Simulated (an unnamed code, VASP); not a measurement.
## Sc11In3 in two plane-wave programs

Aim: how closely do two programs agree when they are given the same cell, functional and k mesh? The structure shown is the end of the VASP relaxation below.

Program: the unnamed code. Level of theory: plane waves, with VASP 6.6.1 beside it; single point at PBE. Results are calculated unless marked as measured.

## (1) The structure

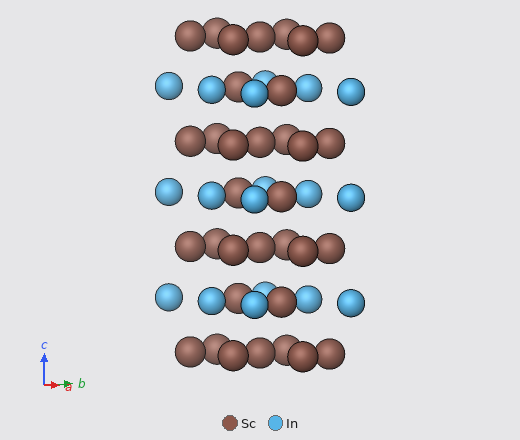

The starting structure, seen from the side, with the c axis up (scandium brown, indium blue). 2×1×1 cells are drawn. Some periodic images of atoms are drawn too.

The cell holds 14 atoms: 11 Sc and 3 In. Its edges and angles: a = 4.530 Å, b = 4.530 Å, c = 28.591 Å, α = 90.0°, β = 90.0°, γ = 90.0°. It derives from Sc3In. The (1 0 0) slab of Sc3In, cut from the database cell (so at first; earlier steps may have moved the atoms). Vacuum lies along c.

Coordinates:

```xyz
14
Lattice="4.5304 0.0000 0.0000 0.0000 4.5304 0.0000 0.0000 0.0000 28.5912" Properties=species:S:1:pos:R:3
Sc    2.2652    0.0000    7.5000
Sc    0.0000    2.2652    7.5000
Sc    2.2652    2.2652    9.7652
Sc    2.2652    0.0000   12.0304
Sc    0.0000    2.2652   12.0304
Sc    2.2652    2.2652   14.2956
Sc    2.2652    0.0000   16.5524
Sc    0.0000    2.2652   16.5524
Sc    2.2652    2.2652   18.8533
Sc    2.2652    0.0000   21.0777
Sc    0.0000    2.2652   21.0777
In    0.0000    0.0000    9.7652
In    0.0000    0.0000   14.2956
In    0.0000    0.0000   18.8456
```

## (2) VASP: relaxation, PBE

This run makes the geometry at which the two programs are then compared.

Lines of VASP's logs that name or quote its potential files are left out.

File INCAR:

```
SYSTEM = Sc11In3
PREC = Normal
ENCUT = 300
EDIFF = 1E-05
NELM = 120
ISMEAR = 0
SIGMA = 0.05
LREAL = Auto
ALGO = Fast
GGA = PE
NBANDS = 80
LORBIT = 11
LWAVE = .FALSE.
LCHARG = .FALSE.
KPAR = 2
NCORE = 2
IBRION = 2
NSW = 40
ISIF = 2
EDIFFG = -0.03
POTIM = 0.4
MAXMIX = 40
IDIPOL = 3
LDIPOL = .TRUE.
DIPOL = 0.5 0.5 0.5
```

File POSCAR:

```
Sc11In3
1.0
    4.5304088233      0.0000000000      0.0000000000
    0.0000000000      4.5304088233      0.0000000000
    0.0000000000      0.0000000000     28.5912264699
Sc In
11 3
Selective dynamics
Direct
    0.5000000000      0.0000000000      0.2623182300  F F F
    0.0000000000      0.5000000000      0.2623182300  F F F
    0.5000000000      0.5000000000      0.3415454900  F F F
    0.5000000000      0.0000000000      0.4207727400  F F F
    0.0000000000      0.5000000000      0.4207727400  F F F
    0.5000000000      0.5000000000      0.5000000000  T T T
    0.5000000000      0.0000000000      0.5792272600  T T T
    0.0000000000      0.5000000000      0.5792272600  T T T
    0.5000000000      0.5000000000      0.6584545100  T T T
    0.5000000000      0.0000000000      0.7376817700  T T T
    0.0000000000      0.5000000000      0.7376817700  T T T
    0.0000000000      0.0000000000      0.3415454900  F F F
    0.0000000000      0.0000000000      0.5000000000  T T T
    0.0000000000      0.0000000000      0.6584545100  T T T
```

File KPOINTS:

```
Automatic mesh
0
Gamma
4 4 1
0 0 0
```

PAW data sets: Sc_sv and In (PBE family, release 64).

On the command line:

```bash
> mpirun -np 4 vasp_std
```

Numbers of over 12 decimals in the logs are rounded to 6 here.

Log:

```text
[banner, memory and clock lines left out]
running    4 mpi-ranks, on    1 nodes
 distrk:  each k-point on    2 cores,    2 groups
 distr:  one band on    2 cores,    1 groups

 POSCAR found type information on POSCAR ScIn
 POSCAR found :  2 types and      14 ions
 LDA part: xc-table for (Slater+PW92), standard interpolation
 POSCAR, INCAR and KPOINTS ok, starting setup
 FFT: planning ... GRIDC
 FFT: planning ... GRID_SOFT
 FFT: planning ... GRID
 WAVECAR not read
 entering main loop
       N       E                     dE             d eps       ncg     rms          rms(c)
DAV:   1     0.196637780209E+04    0.19664E+04   -0.49078E+04  1304   0.982E+02
DAV:   2     0.840152160239E+02   -0.18824E+04   -0.18579E+04  1232   0.579E+02
DAV:   3    -0.784708042452E+02   -0.16249E+03   -0.15641E+03  1640   0.222E+02
DAV:   4    -0.888568413369E+02   -0.10386E+02   -0.98066E+01  1560   0.473E+01
DAV:   5    -0.894613290223E+02   -0.60449E+00   -0.56843E+00  1568   0.998E+00    0.204E+01
RMM:   6    -0.126765642031E+03   -0.37304E+02   -0.17959E+02  1213   0.412E+01    0.198E+01
RMM:   7    -0.793890904267E+02    0.47377E+02   -0.18155E+01  1075   0.277E+01    0.100E+01
RMM:   8    -0.162214838986E+03   -0.82826E+02   -0.89344E+01  1256   0.259E+01    0.229E+01
RMM:   9    -0.779334240378E+02    0.84281E+02   -0.77010E+00  1130   0.141E+01    0.795E+00
RMM:  10    -0.777811523955E+02    0.15227E+00   -0.56781E+00  1211   0.601E+00    0.801E+00
RMM:  11    -0.777301632132E+02    0.50989E-01   -0.19640E+00  1184   0.495E+00    0.740E+00
RMM:  12    -0.762871621017E+02    0.14430E+01   -0.15330E+00  1224   0.402E+00    0.372E+00
RMM:  13    -0.761905967336E+02    0.96565E-01   -0.59417E-01  1191   0.263E+00    0.364E+00
RMM:  14    -0.760172860801E+02    0.17331E+00   -0.29414E-01  1218   0.199E+00    0.205E+00
[...]
RMM:  27    -0.759435350260E+02   -0.13219E-03   -0.17734E-04   801   0.300E-02    0.425E-02
RMM:  28    -0.759436310847E+02   -0.96059E-04   -0.11208E-04   718   0.258E-02    0.144E-02
RMM:  29    -0.759437862948E+02   -0.15521E-03   -0.71298E-05   739   0.211E-02    0.319E-02
RMM:  30    -0.759438444849E+02   -0.58190E-04   -0.37246E-05   632   0.180E-02    0.615E-03
RMM:  31    -0.759438950729E+02   -0.50588E-04   -0.18668E-05   605   0.138E-02    0.319E-03
RMM:  32    -0.759439457406E+02   -0.50668E-04   -0.13230E-05   593   0.116E-02    0.121E-02
RMM:  33    -0.759439699853E+02   -0.24245E-04   -0.92501E-06   572   0.116E-02    0.787E-03
RMM:  34    -0.759439792552E+02   -0.92699E-05   -0.61751E-06   486   0.724E-03
   1 F= -.75943979E+02 E0= -.75911629E+02  d E =-.759440E+02
[...]
2 F= -.75946926E+02 E0= -.75914444E+02  d E =-.294634E-02
[...]
3 F= -.75950319E+02 E0= -.75917614E+02  d E =-.633967E-02
 curvature:  -1.67 expect dE=-0.159E-03 dE for cont linesearch -0.115E-04
 ZBRENT: extrapolating
 opt :   3.4949  next Energy=   -75.950331 (dE=-0.635E-02)
 bond charge predicted
       N       E                     dE             d eps       ncg     rms          rms(c)
DAV:   1    -0.759503105917E+02    0.30337E-05   -0.14479E-02  1384   0.106E+00    0.341E-02
RMM:   2    -0.759503474343E+02   -0.36843E-04   -0.55706E-04  1047   0.107E-01    0.103E-02
RMM:   3    -0.759503578459E+02   -0.10412E-04   -0.78011E-05   799   0.528E-02    0.619E-03
RMM:   4    -0.759503609693E+02   -0.31234E-05   -0.27019E-05   569   0.275E-02
   4 F= -.75950361E+02 E0= -.75917649E+02  d E =-.638171E-02
 curvature:  -1.78 expect dE=-0.178E-03 dE for cont linesearch -0.413E-06
 trial: gam= 0.02054 g(F)=  0.997E-04 g(S)=  0.000E+00 ort = 0.284E-04 (trialstep = 0.150E+01)
 search vector abs. value=  0.102E-03
 reached required accuracy - stopping structural energy minimisation
```

From OUTCAR (step 2):

```text
ion  position               nearest neighbor table
   1  0.500  0.000  0.262-   2 3.20   2 3.20   2 3.20   2 3.20   3 3.20  12 3.20  12 3.20   3 3.20

  LATTYP: Found a simple tetragonal cell.
 ALAT       =     4.5304088233
 C/A-ratio  =     6.3109594708

 Subroutine GETGRP returns: Found 16 space group operations
 (whereof 16 operations were pure point group operations)

The static configuration has the point symmetry D_4h.

 Found      6 irreducible k-points:

   k-points           NKPTS =      6   k-points in BZ     NKDIM =      6   number of bands    NBANDS=     80

   dimension x,y,z NGX =    20 NGY =   20 NGZ =  126
   dimension x,y,z NGXF=    40 NGYF=   40 NGZF=  252

   ENCUT  =  300.0 eV  22.05 Ry    4.70 a.u.   6.40  6.40 40.38*2*pi/ulx,y,z

   NELECT =     130.0000    total number of electrons

 k-points in reciprocal lattice and weights: Automatic mesh
   0.00000000  0.00000000  0.00000000       0.062
   0.25000000  0.00000000  0.00000000       0.250
   0.50000000  0.00000000  0.00000000       0.125
   0.25000000  0.25000000  0.00000000       0.250
   0.50000000  0.25000000  0.00000000       0.250
   0.50000000  0.50000000  0.00000000       0.062

 dipolmoment           0.000000      0.000000     -0.000266 electrons x Angstroem

 average (electrostatic) potential at core
       1 -50.3667       2 -50.3667       3 -49.8768       4 -50.0412       5 -50.0412
       6 -50.0048       7 -50.0531       8 -50.0531       9 -49.8656      10 -50.3306
      11 -50.3306      12 -40.5677      13 -40.6188      14 -40.5603

 E-fermi :   1.1341

 k-point     1 :       0.0000    0.0000    0.0000
  band No.  band energies     occupation
    ...
     65       0.9375      2.00000
     66       0.9759      1.99999
     67       0.9759      1.99999
     68       1.0347      1.99506
     69       1.1179      1.35450
     70       1.2310      0.00615
     71       1.2469      0.00143
     72       1.2633      0.00026
     73       1.7034      0.00000
     74       1.7034      0.00000
    ...

 k-point     2 :       0.2500    0.0000    0.0000
  band No.  band energies     occupation
    ...
     62       0.8173      2.00000
     63       1.0036      1.99978
     64       1.0541      1.97646
     65       1.1494      0.66643
     66       1.1507      0.63964
     67       1.1880      0.12764
     68       1.3415      0.00000
     69       1.3959      0.00000
     70       1.4089      0.00000
     71       1.4132      0.00000
    ...

 k-point     3 :       0.5000    0.0000    0.0000
  band No.  band energies     occupation
    ...
     58       0.2035      2.00000
     59       0.2729      2.00000
     60       0.2867      2.00000
     61       0.8279      2.00000
     62       0.9264      2.00000
     63       1.1637      0.40321
     64       1.2010      0.05876
     65       1.2094      0.03329
     66       1.2877      0.00001
     67       1.3092      0.00000
    ...

  Total       -3.2743945     -3.2743945     -0.8142596      0.0000000      0.0000000      0.0000000
  in kB       -8.9399278     -8.9399278     -2.2231354      0.0000000      0.0000000      0.0000000
  external PRESSURE =      -6.7009970 kB  Pullay stress =       0.0000000 kB

  energy-cutoff  :      300.00
  volume of cell :      586.82
      direct lattice vectors                 reciprocal lattice vectors
     4.530408823  0.000000000  0.000000000     0.220730631  0.000000000  0.000000000
     0.000000000  4.530408823  0.000000000     0.000000000  0.220730631  0.000000000
     0.000000000  0.000000000 28.591226470     0.000000000  0.000000000  0.034975764

 POSITION                                       TOTAL-FORCE (eV/Angst)
 -----------------------------------------------------------------------------------
      2.26520      0.00000      7.50000         0.000000      0.000000      0.100750
      0.00000      2.26520      7.50000        -0.000000      0.000000      0.100750
      2.26520      2.26520      9.76520         0.000000     -0.000000     -0.208108
      2.26520      0.00000     12.03041        -0.000000      0.000000      0.061960
      0.00000      2.26520     12.03041        -0.000000      0.000000      0.061960
      2.26520      2.26520     14.29562        -0.000000      0.000000     -0.022771
      2.26520      4.53041     16.55241        -0.000000      0.000000      0.022733
      0.00000      2.26520     16.55241        -0.000000      0.000000      0.022733
      2.26520      2.26520     18.85329        -0.000000     -0.000000     -0.009564
      2.26520      0.00000     21.07768        -0.000000     -0.000000     -0.006226
      0.00000      2.26520     21.07768        -0.000000     -0.000000     -0.006226
      0.00000      0.00000      9.76520        -0.000000      0.000000     -0.145138
      0.00000      0.00000     14.29563         0.000000      0.000000     -0.002123
      0.00000      0.00000     18.84563        -0.000000      0.000000      0.029270
 -----------------------------------------------------------------------------------
    total drift:                               -0.000000      0.000000      0.014017

  FREE ENERGIE OF THE ION-ELECTRON SYSTEM (eV)
  ---------------------------------------------------
  free  energy   TOTEN  =       -75.9503609693 eV

  energy  without entropy=      -75.8849377797  energy(sigma->0) =      -75.91764937

 reached required accuracy - stopping structural energy minimisation

 vacuum level on the upper side and lower side of the slab         4.283         4.279

 total charge
# of ion       s       p       d       tot
------------------------------------------
    1        2.259   6.059   1.013   9.331
    2        2.259   6.059   1.013   9.331
    3        2.251   6.101   1.048   9.400
    4        2.253   6.100   1.040   9.394
    5        2.253   6.100   1.040   9.394
    6        2.252   6.101   1.046   9.399
    7        2.253   6.099   1.037   9.389
    8        2.253   6.099   1.037   9.389
    9        2.252   6.101   1.050   9.403
   10        2.259   6.061   1.019   9.340
   11        2.259   6.061   1.019   9.340
   12        1.239   1.593   0.100   2.932
   13        1.242   1.608   0.098   2.949
   14        1.239   1.595   0.101   2.935
--------------------------------------------------
tot         28.522  71.738  11.664 111.924

[... 3 further parts left out ...]
```

(Part 1 of 2 ends here.)

[Lines on the potential files, build, host, timing and source positions are cut from VASP's logs without a mark.]

[Logs are printed without paths, hosts, clocks, repeated set-up lines and the standing remarks that a program may print on its own settings, such as how far it seeks lower states.]

[Hosts, paths, dates, database ids (printed as entryN), source tags and the programs' standing remarks are cut or masked in the printed files.]
